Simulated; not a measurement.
# The crystal structure of ScCu

ScCu, cubic, space group Pm3̄m (No. 221), a = 3.258 Å. This is the relaxed structure, by PBE.

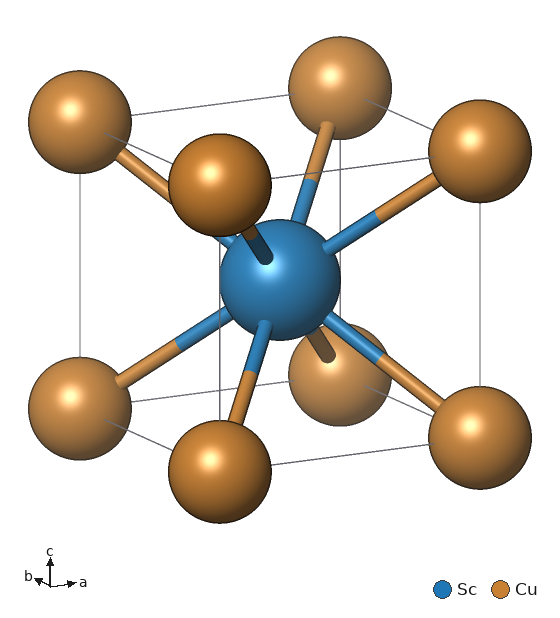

The picture shows more atoms than one cell owns: a corner is shared by eight cells, an edge by four and a face by two. That gives:

```
element        place  drawn  share of each  atoms
     Sc       inside      1              1      1
     Cu  at a corner      8            1/8      1
```

So the cell holds 1 Sc and 1 Cu, which is one formula unit of ScCu.

Its volume is 34.59 Å³ and the atoms in it weigh 108.50 u, so the density is 108.50 × 1.6605 / 34.59 = 5.21 g/cm³.

The run says nothing on whether this crystal structure is the stable one.

Measured cost: 6.1 s on 1 thread of Intel Xeon Platinum 8488C (Sapphire Rapids), shared host (cell relaxation, PBE, ScCu, 2 atoms, k-mesh 12×12×12, cutoff 420 eV).
